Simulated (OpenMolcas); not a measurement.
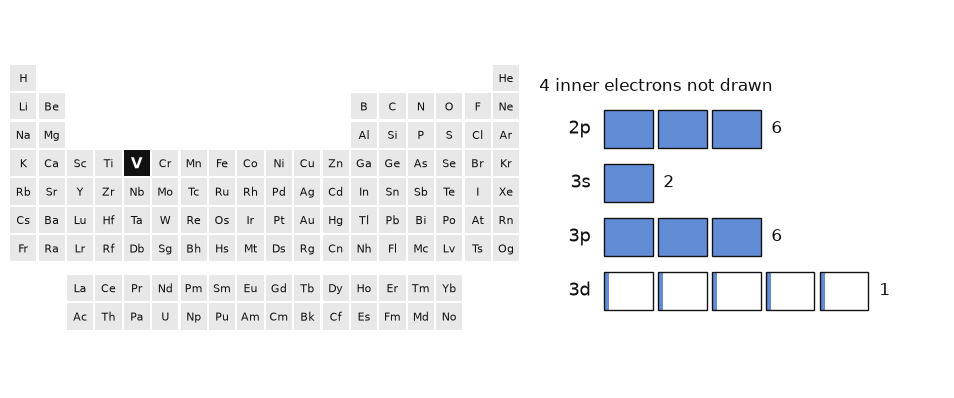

*Left, the place of vanadium in the periodic table; right, the outer shells of the leading configuration of the lowest level: a box for each of the 2l + 1 orbitals, shaded by the share of the shell that is filled, with the electron count at the right.*

Multiconfigurational calculation for V⁴⁺

V⁴⁺, among 6 point charges of −2.2 e at 2.14 Å, octahedron (Oh), whose field is part of the energies. Computed at this level: state-averaged CASSCF, active space 1 electron in the shell 3d, basis ANO-RCC-VDZP, DKH2 scalar Hamiltonian, spin-orbit coupling by RASSI with atomic mean-field integrals (OpenMolcas).

Input:
```
&GATEWAY
Coord
1

V 0.0 0.0 0.0
Basis=ANO-RCC-VDZP
Group=XYZ
NoMove
AngMom=0.0 0.0 0.0
AMFI
XField
3 Angstrom 0
2.140000 0.000000 0.000000 -2.200000
0.000000 2.140000 0.000000 -2.200000
0.000000 0.000000 2.140000 -2.200000
&SEWARD
&RASSCF
FileOrb=start.orb
Symmetry=1
Spin=2
nActEl=1 0 0
Inactive=3 6
Ras2=5 0
CIRoot=5 5 1
SDav=5
CIMx=300
Iter=120 100
PrWF=0.3
OrbListing=Nothing
MaxOrb=0
>>> COPY $Project.JobIph JOB001
&RASSI
NrOfJobIphs=1 5
1 2 3 4 5
IphNames
JOB001
EJob
SpinOrbit
DIPRint=1.0
SOCoupling=1000.0
Subsets=2
Property=9
'ANGMOM' 1 'ANGMOM' 2 'ANGMOM' 3 'MLTPL  1' 1 'MLTPL  1' 2 'MLTPL  1' 3
'AMFI' 1 'AMFI' 2 'AMFI' 3
SOProperty=3
'ANGMOM' 1 'ANGMOM' 2 'ANGMOM' 3
```

The file start.orb holds starting orbitals from an earlier step. A driver script formed the levels outside the program, from RASSI's spin-orbit matrix and the active-space energies, averaged over the components of each term or state.

Hardware: 1 CPU thread, shared host.

Log (extracts):
```
--- SEWARD ---
Basis set label: V.ANO-RCC...5S4P2D1F.

      Electronic valence basis set:
      ------------------
      Associated Effective Charge  23.000000 au
      Associated Actual Charge     23.000000 au
      Nuclear Model: Point charge

      Shell  nPrim  nBasis  Cartesian Spherical Contaminant
         s      21       5        X
         p      15       4        X
         d      10       2                 X
         f       6       1                 X
                  Relativistic Douglas-Kroll-Hess integrals:
                    - DKH order of Hamiltonian: 2
                    - DKH order of Properties : 0
                  Atomic mean-field integrals
--- RASSCF ---
Wave function specifications:
      -----------------------------

      Number of closed shell electrons          18
      Number of electrons in active shells       1
      Max number of holes in RAS1 space          0
      Max nr of electrons in RAS3 space          0
      Number of inactive orbitals                9
      Number of active orbitals                  5
      Number of secondary orbitals              20
      Spin quantum number                      0.5
      State symmetry                             1
Orbital specifications:
      -----------------------

      Symmetry species                           1   2
                                                ag  au
      Frozen orbitals                            0   0
      Inactive orbitals                          3   6
      Active orbitals                            5   0
      RAS1 orbitals                              0   0
      RAS2 orbitals                              5   0
      RAS3 orbitals                              0   0
      Secondary orbitals                         7  13
      Deleted orbitals                           0   0
      Number of basis functions                 15  19
      Number of CSFs                             5
      Number of root(s) required                 5
      Iter CI   SX   CI       RASSCF       Energy    max ROT     max BLB   max BLB  Level Ln srch  Step   QN
          iter iter root      energy       change     param      element    value   shift minimum  type update
 Nr of preliminary CI iterations:   1
        1   1    6    0  -957.46986976    0.00E+00  -2.70E-01*   5  11 2 -5.28E-01*  0.47   0.00    SX    NO
        2   1    5    0  -957.73941740   -2.70E-01* -4.35E-02    1  10 2 -4.64E-02*  0.58   0.00    SX    NO
        3   1    4    0  -957.74384301   -4.43E-03*  8.60E-03    6  12 2  1.11E-02*  0.60   0.00    SX    NO
        4   1    4    0  -957.74403861   -1.96E-04*  1.93E-03    4  10 2  2.74E-03*  0.60   0.00    SX    NO
        5   1    4    0  -957.74404865   -1.00E-05* -5.68E-04    4  10 2  6.35E-04*  0.60   1.29    QN   YES
        6   1    3    0  -957.74404920   -5.50E-07* -5.76E-06    6   9 2  1.04E-05   0.60   1.00    QN   YES
        7   1    3    0  -957.74404920   -9.22E-11   1.59E-06    6   9 2  2.44E-06   0.60   1.28    QN   YES
      Convergence after  7 iterations
        8   1    3    0  -957.74404920   -4.77E-12   1.59E-06    2  11 2 -7.19E-08   0.60   1.28    QN   YES
      Natural orbitals and occupation numbers for root  1
      sym 1:   0.000000   1.000000   0.000000  -0.000000   0.000000
      Natural orbitals and occupation numbers for root  2
      sym 1:   0.000000  -0.000000   0.000000   1.000000   0.000000
      Natural orbitals and occupation numbers for root  3
      sym 1:   1.000000   0.000000   0.000000  -0.000000   0.000000
::    RASSCF root number  1 Total energy:   -957.74983394
::    RASSCF root number  2 Total energy:   -957.74983394
::    RASSCF root number  3 Total energy:   -957.74983394
::    RASSCF root number  4 Total energy:   -957.73537209
::    RASSCF root number  5 Total energy:   -957.73537209
--- RASSI ---
SPIN-FREE ENERGIES:
  (Shifted by EMIN (a.u.) =       -957.7498339365)

 SF State       Relative EMIN(au)   Rel lowest level(eV)    D:o, cm**(-1)      L_eff

     1             0.0000000000        0.0000000000              0.0000         2.0
     2             0.0000000000        0.0000000000              0.0000         2.0
     3             0.0000000000        0.0000000000              0.0000         2.0
     4             0.0144618511        0.3935270157           3174.0094         2.0
     5             0.0144618511        0.3935270157           3174.0094         2.0
     Dipole printing threshold changed to   1.00000000E+00
Eigenvalues of complex Hamiltonian:
   -----------------------------------
  (Shifted by EMIN (a.u.) =       -957.7498339365)

 SO State       Relative EMIN(au)   Rel lowest level(eV)    D:o, cm**(-1)     J-value

     1            -0.0006570147        0.0000000000              0.0000         1.0
     2            -0.0006570147        0.0000000000              0.0000         1.0
     3            -0.0006570147        0.0000000000              0.0000         1.8
     4            -0.0006570147        0.0000000000              0.0000         1.8
     5             0.0010788279        0.0472346823            380.9734         2.0
     6             0.0010788279        0.0472346823            380.9734         2.0
     7             0.0145794518        0.4146053757           3344.0179         1.2
     8             0.0145794518        0.4146053757           3344.0179         1.2
     9             0.0145794518        0.4146053757           3344.0179         2.2
    10             0.0145794518        0.4146053757           3344.0179         2.2
Weights of the five most important spin-orbit-free states for each spin-orbit state.

 SO State  Total energy (au)           Spin-free states, spin, and weights
 -------------------------------------------------------------------------------------------------------
    1        -0.000657       3 0.5  0.6615    2 0.5  0.1655    1 0.5  0.1654    5 0.5  0.0077    4 0.5  0.0000
    2        -0.000657       3 0.5  0.6615    2 0.5  0.1655    1 0.5  0.1654    5 0.5  0.0077    4 0.5  0.0000
    3        -0.000657       1 0.5  0.4962    2 0.5  0.4961    4 0.5  0.0077    3 0.5  0.0001    5 0.5  0.0000
    4        -0.000657       1 0.5  0.4962    2 0.5  0.4961    4 0.5  0.0077    3 0.5  0.0001    5 0.5  0.0000
    5         0.001079       2 0.5  0.3333    3 0.5  0.3333    1 0.5  0.3333    5 0.5  0.0000    4 0.5  0.0000
    6         0.001079       2 0.5  0.3333    3 0.5  0.3333    1 0.5  0.3333    5 0.5  0.0000    4 0.5  0.0000
    7         0.014579       5 0.5  0.9923    3 0.5  0.0051    2 0.5  0.0013    1 0.5  0.0013    4 0.5  0.0000
    8         0.014579       5 0.5  0.9923    3 0.5  0.0051    2 0.5  0.0013    1 0.5  0.0013    4 0.5  0.0000
    9         0.014579       4 0.5  0.9923    1 0.5  0.0039    2 0.5  0.0039    3 0.5  0.0000    5 0.5  0.0000
   10         0.014579       4 0.5  0.9923    1 0.5  0.0039    2 0.5  0.0039    3 0.5  0.0000    5 0.5  0.0000
 -------------------------------------------------------------------------------------------------------
```

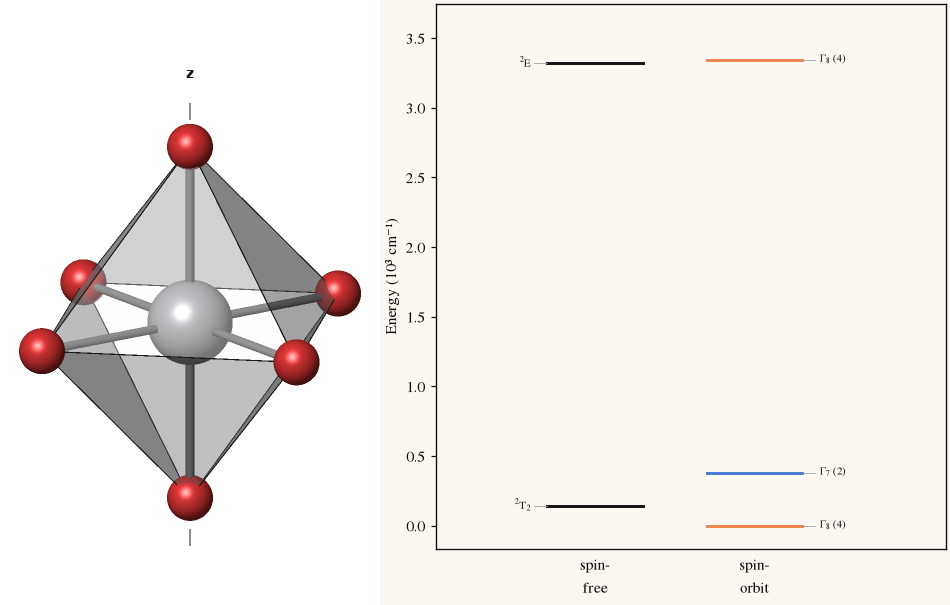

*V⁴⁺ (3d) among 6 point charges of −2.2 e at 2.14 Å, arranged as: octahedron (Oh), with its levels. Labels give the representation in O, Td, D4 or D3 as the site allows (double group for half-integer spin) where it could be assigned and, in brackets, the degeneracy; spin-free states, where drawn, share the zero of the spin-orbit levels.*

The ground level is Γ₈, 4-fold degenerate, 100 % from states of spin multiplicity 2. The next level lies at 381 cm⁻¹ (Γ₇). The lowest spin-free state is ²T₂, from the free-ion D term; of the same spin there follows at 3,170 cm⁻¹ (²E) above it. A ligand-field fit to the spin-free states gives |10Dq| = 3,170 cm⁻¹.

Results in brief:

```
                                 quantity               value
                                  outcome           converged
      energy of the lowest spin-free term  −957.74983 hartree
    energy of the lowest spin-orbit level  −957.75049 hartree
largest spread among components of a term            0.0 cm⁻¹
                                wall time               1.2 s
```

Remarks:

Caveats: point charges lack covalency, field too small at true ligand charges.
